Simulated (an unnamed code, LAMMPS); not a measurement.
# A ladder of settings on amorphous Hg30S21Se9 (60 atoms)

One fixed geometry of amorphous Hg30S21Se9 (60 atoms) is solved on a ladder of settings. A setting counts as converged where the r.m.s. difference of forces stays under 1 % of the r.m.s. force.

Main program and level: unnamed code; Kohn-Sham DFT, PBE, PAW (set soft_2, large core), plane waves.

## (1) Set-up

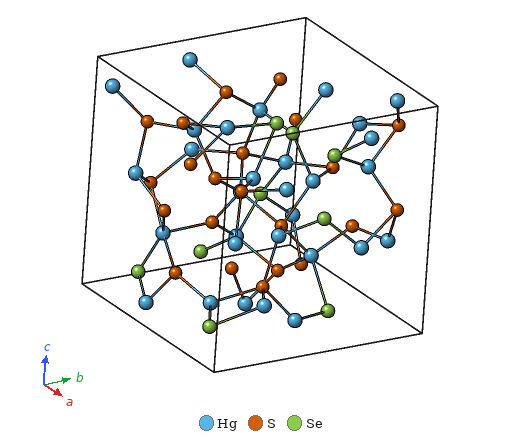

The cell as given, slightly off an axis (mercury blue, sulfur orange, selenium green). Some periodic images of atoms are drawn too.

The cell holds 60 atoms: 30 Hg, 21 S and 9 Se. Its edges and angles: a = 11.895 Å, b = 11.895 Å, c = 11.895 Å, α = 90.0°, β = 90.0°, γ = 90.0°. 60 atoms (30 Hg, 21 S, 9 Se) placed at random at 7.3 g/cm³, melted at 2500 K for 10 ps at fixed volume with the Stillinger-Weber II-VI potential (Zhou et al., Phys. Rev. B 88, 085309 (2013)). Quenched from 2500 K to 300 K at 3 K/ps and fixed volume, held 5 ps, then minimised at fixed cell.

What the set-up can't give: The quench rate of 3 K/ps is orders of magnitude faster than experiment, which tends to freeze in extra defects. The network of bonds at the start is that of the classical potential that made the cell, and needn't be the one that DFT or experiment would give. Only the Γ point is sampled in the main run, in a cell whose shortest periodic width is 12 Å. Spin–orbit coupling is left out, which matters for the levels of the heavy elements.

## (2) The classical run that made the cell

A classical potential makes the cell.

This step: classical MD, Stillinger-Weber II-VI potential (Zhou et al., Phys. Rev. B 88, 085309 (2013)) (LAMMPS 22 Jul 2025 - Update 4).

in.lmp

```
# melt-quench of Hg30S21Se9
units metal
atom_style atomic
boundary p p p
region box block 0 11.8949 0 11.8949 0 11.8949
create_box 3 box
mass 1 200.5920   # Hg
mass 2 32.0600   # S
mass 3 78.9710   # Se
create_atoms 1 random 30 323401 NULL overlap 2.19 maxtry 2000
create_atoms 2 random 21 323408 NULL overlap 2.19 maxtry 2000
create_atoms 3 random 9 323415 NULL overlap 2.19 maxtry 2000
pair_style sw
pair_coeff * * CdTeZnSeHgS0.sw Hg S Se
neigh_modify delay 0 every 1 check yes
thermo_style custom step time temp pe press density
thermo_modify norm yes
timestep 0.001
thermo 100
min_style cg
minimize 1e-4 1e-4 200 2000
reset_timestep 0
velocity all create 2500 323402 mom yes dist gaussian
fix lim all nve/limit 0.05
fix lan all langevin 2500 2500 0.1 323403 zero yes
thermo 500
run 1000 post no
unfix lim
unfix lan
thermo 1666
fix md all nvt temp 2500 2500 0.1
run 10000 post no
unfix md
thermo 73333
fix md all nvt temp 2500 300 0.1
run 733333 post no
unfix md
thermo 2500
fix md all nvt temp 300 300 0.1
run 5000 post no
unfix md
thermo 100
min_style cg
minimize 0 1e-3 2000 20000
write_dump all custom glass.dump id type xs ys zs modify sort id
```

On the command line:

```console
$ lmp -in in.lmp -log none -nocite
```

Numbers of over 12 decimals in the logs are rounded to 6 here.

What it wrote:

```text
LAMMPS (22 Jul 2025 - Update 4)
Created orthogonal box = (0 0 0) to (11.8949 11.8949 11.8949)
Created 30 atoms
Created 21 atoms
Created 9 atoms
   Step          Time           Temp          PotEng         Press         Density
         0   0              0             -0.066697381    275002.4       7.3030053
        85   0.085          0             -1.5577504     -7706.2654      7.3030053
Minimization stats:
  Stopping criterion = energy tolerance
  Energy initial, next-to-last, final =
    -0.066697380772747  -1.55763314052916  -1.55775044199162
[... 34 lines left out ...]
    747500   747.5          306.75076     -1.6803801      4718.0977      7.3030053
    749333   749.333        344.56418     -1.6798716      4834.8189      7.3030053
   Step          Time           Temp          PotEng         Press         Density
    749333   749.333        344.56418     -1.6798716      4834.8188      7.3030053
    749381   749.381        344.56418     -1.7168023      2398.4014      7.3030053
Minimization stats:
  Stopping criterion = force tolerance
  Energy initial, next-to-last, final =
     -1.67987156931593   -1.7168023073923  -1.71680230894358
  Force two-norm initial, final = 6.6677069 0.00099483049
  Iterations, force evaluations = 48 96
```

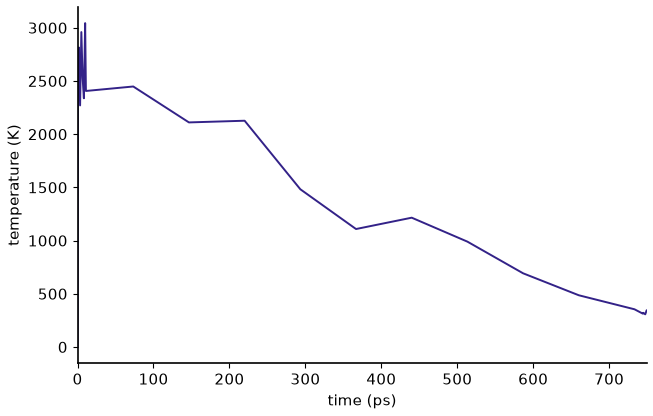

Temperature against time.

## (3) Plane-wave single point

The first run fixes the reference, at a cutoff of 420 eV.

input.yaml

```yaml
crystal:
  lattice:
    - [11.8949, 0.0, 0.0]
    - [0.0, 11.8949, 0.0]
    - [0.0, 0.0, 11.8949]
  atoms:
    - { symbol: Hg, position: [0.57487, 0.70301, 0.55582] }
    - { symbol: Hg, position: [0.74074, 0.44256, 0.42408] }
    - { symbol: Hg, position: [0.07557, 0.43817, 0.54562] }
    - { symbol: Hg, position: [0.92845, 0.72315, 0.39652] }
    - { symbol: Hg, position: [0.98642, 0.69718, 0.90521] }
    - { symbol: Hg, position: [0.34552, 0.26286, 0.76655] }
    - { symbol: Hg, position: [0.29271, 0.61095, 0.77381] }
    - { symbol: Hg, position: [0.12171, 0.36828, 0.96942] }
    - { symbol: Hg, position: [0.77844, 0.94983, 0.33049] }
    - { symbol: Hg, position: [0.6599, 0.2114, 0.90788] }
    - { symbol: Hg, position: [0.76868, 0.83723, 0.67136] }
    - { symbol: Hg, position: [0.21579, 0.58918, 0.19253] }
    - { symbol: Hg, position: [0.66553, 0.35005, 0.66235] }
    - { symbol: Hg, position: [0.40316, 0.46919, 0.48214] }
    - { symbol: Hg, position: [0.3581, 0.07686, 0.04434] }
    - { symbol: Hg, position: [0.99561, 0.29539, 0.75175] }
    - { symbol: Hg, position: [0.84022, 0.90881, 0.97662] }
    - { symbol: Hg, position: [0.25588, 0.77754, 0.50193] }
    - { symbol: Hg, position: [0.96134, 0.24799, 0.23568] }
    - { symbol: Hg, position: [0.18737, 0.09776, 0.54325] }
    - { symbol: Hg, position: [0.11434, 0.92439, 0.18905] }
    - { symbol: Hg, position: [0.47237, 0.48332, 0.01444] }
    - { symbol: Hg, position: [0.24787, 0.21007, 0.28464] }
    - { symbol: Hg, position: [0.89624, 0.13054, 0.5035] }
    - { symbol: Hg, position: [0.69383, 0.16498, 0.15856] }
    - { symbol: Hg, position: [0.52979, 0.76504, 0.92853] }
    - { symbol: Hg, position: [0.51299, 0.9527, 0.74145] }
    - { symbol: Hg, position: [0.80657, 0.50664, 0.06636] }
    - { symbol: Hg, position: [0.57185, 0.72088, 0.2237] }
    - { symbol: Hg, position: [0.0979, 0.01649, 0.90511] }
    - { symbol: S, position: [0.44732, 0.88071, 0.53557] }
    - { symbol: S, position: [0.12625, 0.89986, 0.61729] }
    - { symbol: S, position: [0.07097, 0.25219, 0.42934] }
    - { symbol: S, position: [0.90079, 0.90369, 0.52087] }
    - { symbol: S, position: [0.48087, 0.12829, 0.21318] }
    - { symbol: S, position: [0.26429, 0.88186, 0.03781] }
    - { symbol: S, position: [0.50836, 0.3817, 0.20071] }
    - { symbol: S, position: [0.76915, 0.36368, 0.22382] }
    - { symbol: S, position: [0.15881, 0.15679, 0.74853] }
    - { symbol: S, position: [0.56667, 0.91503, 0.31829] }
    - { symbol: S, position: [0.39988, 0.6792, 0.09797] }
    - { symbol: S, position: [0.28534, 0.42083, 0.31054] }
    - { symbol: S, position: [0.38947, 0.11373, 0.45378] }
    - { symbol: S, position: [0.46569, 0.29916, 0.59371] }
    - { symbol: S, position: [0.72882, 0.99839, 0.81049] }
    - { symbol: S, position: [0.30694, 0.43094, 0.88877] }
    - { symbol: S, position: [0.24392, 0.57383, 0.57172] }
    - { symbol: S, position: [0.81482, 0.19709, 0.69046] }
    - { symbol: S, position: [0.1672, 0.78305, 0.83143] }
    - { symbol: S, position: [0.46643, 0.12447, 0.8677] }
    - { symbol: S, position: [0.57164, 0.56641, 0.38105] }
    - { symbol: Se, position: [0.51916, 0.62562, 0.75795] }
    - { symbol: Se, position: [0.81309, 0.63999, 0.77149] }
    - { symbol: Se, position: [0.90397, 0.02778, 0.15913] }
    - { symbol: Se, position: [0.13352, 0.74903, 0.31968] }
    - { symbol: Se, position: [0.66567, 0.4463, 0.88924] }
    - { symbol: Se, position: [0.72244, 0.72025, 0.03904] }
    - { symbol: Se, position: [0.03203, 0.54468, 0.06097] }
    - { symbol: Se, position: [0.14045, 0.17496, 0.07834] }
    - { symbol: Se, position: [0.89197, 0.5577, 0.53816] }
kpoints:
  mp_grid: { grid: [1, 1, 1] }
hamiltonian:
  xc: pbe
  pseudopotentials: { kind: paw, core: large }
scf:
  occupations: { method: fermi_dirac, width: 0.05 }
output:
  forces: true
  stress: true
  populations: true
  dos:
    method: { smearing: { sigma: 0.15 } }
    de: 0.1
    projected: { site_lists: { Hg: [Hg], S: [S], Se: [Se] } }
  eigenvalues: true
  write_density: true
  write_potential: true
  volumetric_format: npy
  elf: true
```

On the command line:

```console
$ dft run input.yaml --threads 4 --pin off --max-ram 8192MiB --backend cpu --events-out ev --progress --plain --runs-dir out
```

What it wrote:

```text
Engine: dft, x86_64-unknown-linux-gnu
Pseudopotentials: kind: paw
Pseudopotential: Hg, paw, valence charge 12, recommended cutoff 420 eV (normal), Hg.paw#standard-large-core
Pseudopotential: S, paw, valence charge 6, recommended cutoff 420 eV (normal), S.paw
Pseudopotential: Se, paw, valence charge 6, recommended cutoff 420 eV (normal), Se.paw#standard-large-core
Functional definition: PBE
  parameter kappa = 0.804
  parameter beta = 0.066725
  exchange = pbe_x(kappa = kappa, mu = beta*pi^2/3)
  correlation = pbe_c(beta = beta)
Crystal: 60 atoms, lattice volume = 1682.993 Å³
Basis set: ecut = 420 eV, 32987 PW (Γ), exchange–correlation on 160×160×160 points (8 copies of the dense FFT grid, shifted against one another)
Bands: 330, of which v1, the nominal top of the filled ones, is band 270 counted from 1 (269 counted from 0)
Symmetry: 1 space group operations
Space group: P1 (ITA 1), of the structure as read, at distance tolerance 1.2e-4 Å
k-points: 1
Non-local potential: Hg, projectors of the file, l = 0: 2, l = 1: 2, l = 2: 2, l = 3: 1
Non-local potential: S, projectors of the file, l = 0: 2, l = 1: 2, l = 2: 2
Non-local potential: Se, projectors of the file, l = 0: 2, l = 1: 2, l = 2: 2
PAW form: soft (Blöchl's): semilocal exchange-correlation on the pseudo side does not see the compensation charge
PAW one-centre angular grid: Hg, 590 points (default); XC on 64 Gauss nodes
PAW one-centre angular grid: S, 110 points (default); XC on 64 Gauss nodes
PAW one-centre angular grid: Se, 110 points (default); XC on 64 Gauss nodes
Initial density: superposition of atomic densities (chi_scale 0.1, normalization cell, long waves kept (reshape's long-wave potential 0.32 eV rms))
Initial wavefunctions: pseudopotential atomic-orbital guess
Functional: x = pbe(κ = 0.804, μ = 0.219515), c = pbe(β = 0.066725)
SCF iter   1: F=—  HF=-372404.933294 eV  |F-HF|=—  |Δ(HF+E_count)|=         —  Δρ=2.11e-2  dr2=1.72e1  ethr=3.10e-3  ⟨swp⟩=9.0  Hψ=1611  notcnv=0  defer=20
preconditioner: auto → LDOS  [insulator: Δε(μ)=0.149 eV  Ē_g=8.788 eV  σ=0.050 eV  W_gap=0.63  n_scr=340 (ndim 8)  ℏωp=21.0 eV  f_vac=0.071  D(μ)=16.08/eV (n_scr^D=80)  ε∞_Penn≈6.7  β→1.0]
SCF iter   2: F=—  HF=-372403.847686 eV  |F-HF|=—  |Δ(HF+E_count)|=    1.09e0  Δρ=1.24e-2  dr2=1.06e1  ethr=3.10e-3  ⟨swp⟩=4.0  Hψ=678  notcnv=0  defer=40
SCF iter   3: F=—  HF=-372402.443097 eV  |F-HF|=—  |Δ(HF+E_count)|=    1.40e0  Δρ=3.59e-3  dr2=7.97e-1  ethr=1.97e-3  ⟨swp⟩=2.0  Hψ=568  notcnv=0  defer=40
SCF iter   4: F=—  HF=-372402.312750 eV  |F-HF|=—  |Δ(HF+E_count)|=   1.30e-1  Δρ=1.13e-3  dr2=5.68e-2  ethr=1.48e-4  ⟨swp⟩=3.0  Hψ=614  notcnv=0  defer=39
SCF iter   5: F=—  HF=-372402.314198 eV  |F-HF|=—  |Δ(HF+E_count)|=   1.45e-3  Δρ=6.17e-4  dr2=1.51e-2  ethr=1.05e-5  ⟨swp⟩=2.0  Hψ=554  notcnv=0  defer=39
SCF iter   6: F=—  HF=-372402.313345 eV  |F-HF|=—  |Δ(HF+E_count)|=   8.54e-4  Δρ=4.21e-4  dr2=7.48e-3  ethr=2.80e-6  ⟨swp⟩=3.0  Hψ=740  notcnv=0  defer=39
SCF iter   7: F=—  HF=-372402.312527 eV  |F-HF|=—  |Δ(HF+E_count)|=   8.17e-4  Δρ=2.45e-4  dr2=2.77e-3  ethr=1.38e-6  ⟨swp⟩=2.0  Hψ=542  notcnv=0  defer=39
SCF iter   8: F=—  HF=-372402.312269 eV  |F-HF|=—  |Δ(HF+E_count)|=   2.58e-4  Δρ=1.26e-4  dr2=6.88e-4  ethr=5.13e-7  ⟨swp⟩=3.0  Hψ=636  notcnv=0  defer=39
SCF iter   9: F=—  HF=-372402.312212 eV  |F-HF|=—  |Δ(HF+E_count)|=   5.72e-5  Δρ=5.84e-5  dr2=1.46e-4  ethr=1.27e-7  ⟨swp⟩=2.0  Hψ=505  notcnv=0  defer=39
SCF iter  10: F=—  HF=-372402.312195 eV  |F-HF|=—  |Δ(HF+E_count)|=   1.70e-5  Δρ=2.57e-5  dr2=3.03e-5  ethr=2.70e-8  ⟨swp⟩=2.0  Hψ=533  notcnv=0  defer=39
SCF iter  11: F=—  HF=-372402.312258 eV  |F-HF|=—  |Δ(HF+E_count)|=   6.30e-5  Δρ=1.17e-5  dr2=5.29e-6  ethr=5.62e-9  ⟨swp⟩=3.0  Hψ=669  notcnv=0  defer=39
SCF iter  12: F=—  HF=-372402.312258 eV  |F-HF|=—  |Δ(HF+E_count)|=   4.13e-7  Δρ=5.34e-6  dr2=1.09e-6  ethr=9.80e-10  ⟨swp⟩=2.0  Hψ=492  notcnv=0  defer=39
SCF iter  13: F=—  HF=-372402.312258 eV  |F-HF|=—  |Δ(HF+E_count)|=   4.88e-8  Δρ=2.16e-6  dr2=1.92e-7  ethr=2.03e-10  ⟨swp⟩=2.0  Hψ=503  notcnv=0  defer=39
SCF iter  14: F=-372402.312258 eV  HF=-372402.312258 eV  |F-HF|=4.34e-8  |Δ(HF+E_count)|=   6.40e-9  Δρ=1.11e-6  dr2=5.87e-8  ethr=1.85e-11  ⟨swp⟩=21.0  Hψ=3212  notcnv=0
SCF 1 converged in 14 iterations: F = -372402.312258 eV  dr2 = 5.87e-8
  greatest PAW one-centre occupation: 0.942 electrons in one spin orbital (limit 2), on the Hg atom at site 26 (counted from 0), in its partial waves of l = 2
SCF converged after 14 iterations
Free energy (F): -372402.312258 eV
Harris-Foulkes:  -372402.312258 eV  (|F-HF|=4.34e-8)
Internal energy: -372402.069373 eV  (E = F + TS)
E sigma→0 (E₀):  -372402.190815 eV
Entropy (-TS):   -0.242885 eV (-4.048 meV/atom)
Fermi energy:    6.122539 eV
--- Per-component energies (eV) ---
  E_band       = 38.874070
  E_kinetic    = 13648.575516
  E_local      = -32212.432402  (includes V_loc(G=0)·N_el)
  E_nonlocal   = 7968.973077
  E_hartree    = 11297.109339
  E_xc         = -12533.933650
  E_vxc        = -6833.283095  (∫ρ·V_xc dr)
  E_paw        = -327764.235438  (= ΣΔE_a)
  E_vpaw       = -5127.169699  (= ΣTr[D̂ρ^β])
  E_aug_tail   = -0.009009  (compensation charges beyond the density's cutoff)
  E_ewald      = -32806.116806
  E_smearing   = -0.242885  (= −TS)
  E_closure    = 0.000000  (closes the sum)
  Σ components = -372402.312258   (vs F -372402.312258, Δ=0.00e0)
--- Forces (eV/Å), atoms counted from 1 ---
  atom   1  Hg    -0.40829188    -0.06187221    -0.40856210
  atom   2  Hg     0.21572903    -0.13413048    -0.01875889
  atom   3  Hg     0.25664454    -0.03823636    -0.05291490
  atom   4  Hg     0.12763365    -0.29381107     0.27774413
  atom   5  Hg     0.10174929    -0.00060727    -0.94329413
  atom   6  Hg    -0.08485416     0.31291414    -0.28932570
  atom   7  Hg    -0.37985504     0.47004684     0.30708150
  atom   8  Hg    -0.12344198    -0.23671337    -0.05436412
  atom   9  Hg    -0.61747244    -0.21517203    -0.00675731
  atom  10  Hg     0.26285697     0.44471799     0.34614620
  atom  11  Hg     0.32918418    -0.32055864     0.43661498
  atom  12  Hg     0.43163853    -0.38721226    -0.06063665
  atom  13  Hg    -0.17654522     0.15196485    -0.14552261
  atom  14  Hg     0.19561346    -0.28538834    -0.01981694
[...]
atom  59  Se    -0.06975144     0.41175257     0.31528825
  atom  60  Se    -0.39903549     0.12338087     0.20269388
  max |Σ_I F_I| component: 1.76e-5 eV/Å
--- Stress (GPa, compression-positive) ---
        0.456520      -0.209764      -0.292708
       -0.209764       0.763900       0.303127
       -0.292708       0.303127       1.344144
  P = ⅓ Tr σ = 0.8549 GPa (8.549 kbar)
--- Band table (eV) ---
  k-point 0: bands = ["-7.4619", "-7.3098", "-7.2590", "-7.1666", [... 314 levels ...], "10.6404", "10.7072", "10.7871", "10.8931", "10.9262", "11.0439", "11.0987", "11.1191", "11.1842", "11.2391", "11.3311", "11.3659"]
--- Löwdin populations: 60 sites ---
  site symbol       q [e]
     0     Hg     11.1009
     1     Hg     11.0633
     2     Hg     11.0538
[...]
59     Se      6.6690
  spilling = 0.010800 (of n_electrons = 540.000000)
```

Wall time 9.9 s (4 threads of AMD EPYC 9R45, shared host); peak memory 1.9 GiB.

The program notes that potentials were chosen by core size.

The run gave:

```
free energy                             : -372402.3123 eV
free energy per atom                    : -6206.7052 eV/atom
SCF cycles                              : 14
pressure                                : 0.8549 GPa
r.m.s. force component                  : 0.3541 eV/Å
longest force                           : 1.424 eV/Å
Fermi energy                            : 6.123 eV
levels partly filled by over 2 per cent : 6
spilling of the projection              : 0.0108
```

The r.m.s. force component of 0.35 eV/Å and the pressure of 0.85 GPa set the scale for the differences below.

## (4) Small-core PAW

Another set of potentials is tried, to see how much of the result hangs on them. The valence count goes from 540 to 870 electrons, so the frozen core changes too.

This step: Kohn-Sham DFT, PBE, PAW (set soft_2), plane waves (unnamed code).

input.yaml, as its differences from that of step 3:

```diff
@@ -11,3 +11,3 @@
   xc: pbe
-  pseudopotentials: { kind: paw, core: large }
+  pseudopotentials: { kind: paw }
 scf:
@@ -23,5 +23 @@
   eigenvalues: true
-  write_density: true
-  write_potential: true
-  volumetric_format: npy
-  elf: true
```

What it wrote:

```text
[...]
Crystal: 60 atoms, lattice volume = 1682.993 Å³
Basis set: ecut = 420 eV, 32987 PW (Γ), exchange–correlation on 160×160×160 points (8 copies of the dense FFT grid, shifted against one another)
Bands: 522, of which v1, the nominal top of the filled ones, is band 435 counted from 1 (434 counted from 0)
Symmetry: 1 space group operations
[...]
k-points: 1
[...]
SCF iter   1: F=—  HF=-482558.765643 eV  |F-HF|=—  |Δ(HF+E_count)|=         —  Δρ=5.10e-3  dr2=1.36e0  ethr=1.77e-3  ⟨swp⟩=5.0  Hψ=1705  notcnv=0  defer=51
[...]
SCF iter  12: F=—  HF=-482558.668632 eV  |F-HF|=—  |Δ(HF+E_count)|=   5.73e-8  Δρ=1.68e-6  dr2=1.22e-7  ethr=5.96e-11  ⟨swp⟩=2.0  Hψ=546  notcnv=0  defer=66
SCF iter  13: F=-482558.668632 eV  HF=-482558.668632 eV  |F-HF|=3.04e-8  |Δ(HF+E_count)|=   1.09e-8  Δρ=9.77e-7  dr2=3.80e-8  ethr=1.15e-11  ⟨swp⟩=11.0  Hψ=2089  notcnv=0
SCF 1 converged in 13 iterations: F = -482558.668632 eV  dr2 = 3.80e-8
[...]
SCF converged after 13 iterations
Free energy (F): -482558.668632 eV
[...]
Internal energy: -482558.425760 eV  (E = F + TS)
E sigma→0 (E₀):  -482558.547196 eV
Entropy (-TS):   -0.242872 eV (-4.048 meV/atom)
Fermi energy:    7.781163 eV
[...]
Σ components = -482558.668632   (vs F -482558.668632, Δ=0.00e0)
--- Forces (eV/Å), atoms counted from 1 ---
  atom   1  Hg    -0.40771731    -0.06203191    -0.40769839
  atom   2  Hg     0.21780446    -0.13427645    -0.01753570
  atom   3  Hg     0.25387259    -0.03665607    -0.05304690
  atom   4  Hg     0.12812841    -0.29658861     0.27738495
[...]
atom  60  Se    -0.39834944     0.12234509     0.20162096
  max |Σ_I F_I| component: 4.91e-5 eV/Å
--- Stress (GPa, compression-positive) ---
        0.471313      -0.209601      -0.292478
       -0.209601       0.777571       0.303787
       -0.292478       0.303787       1.357506
  P = ⅓ Tr σ = 0.8688 GPa (8.688 kbar)
--- Band table (eV) ---
[...]
--- Löwdin populations: 60 sites ---
  site symbol       q [e]
     0     Hg     19.1140
     1     Hg     19.0767
     2     Hg     19.0684
[...]
59     Se     16.6229
  spilling = 0.007317 (of n_electrons = 870.000000)
```

Elapsed: 12 s, on 4 threads; peak memory 2.6 GiB.

Forces differ from the reference by 0.85 meV/Å r.m.s., 0.24 % of their size.

(Continued in part 2 of 4.)

[Logs are printed without paths, hosts, clocks, repeated set-up lines and the standing remarks that a program may print on its own settings, such as how far it seeks lower states.]

[Hosts, paths, dates, database ids (printed as entryN), source tags and the programs' standing remarks are cut or masked in the printed files.]
